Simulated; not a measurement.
# LuP₅: crystal structure

LuP₅ in the monoclinic space group P2₁/m, a = 4.907 Å, b = 9.323 Å, c = 5.296 Å and β = 102.4°. The picture shows the structure after relaxing cell and atoms with PBE.

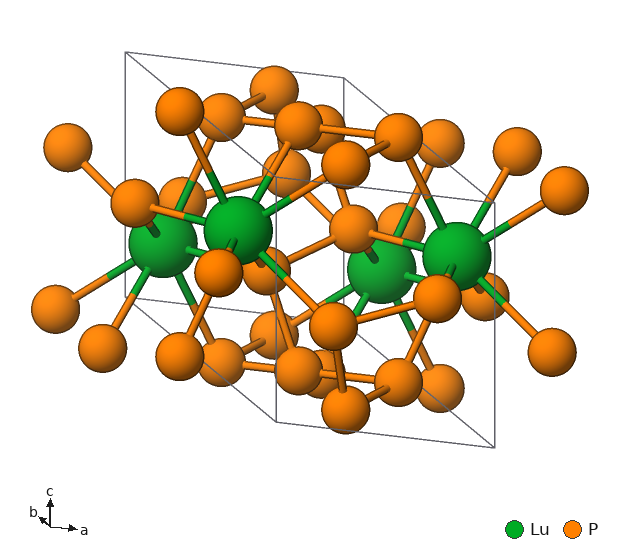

The frame is the conventional cell. Atoms beyond the cell are drawn where they complete the neighbours of those inside.

Around each Lu lie eight P, at the corners of a square antiprism, 2.87–2.99 Å away. The LuP₈ square antiprisms share edges and corners with one another. Taken together, the bonds run through the whole crystal in three dimensions.

With 2 formula units in a cell of 236.6 Å³ the density is 4.63 g/cm³. The structure is taken as given: this run doesn't tell whether it is the form that the compound takes at room conditions.

The run (cell relaxation, PBE, LuP5, 12 atoms, k-mesh 8×4×8, cutoff 420 eV) took 2.3 min on 1 thread of AMD EPYC 9R45 (Zen 5), shared host.
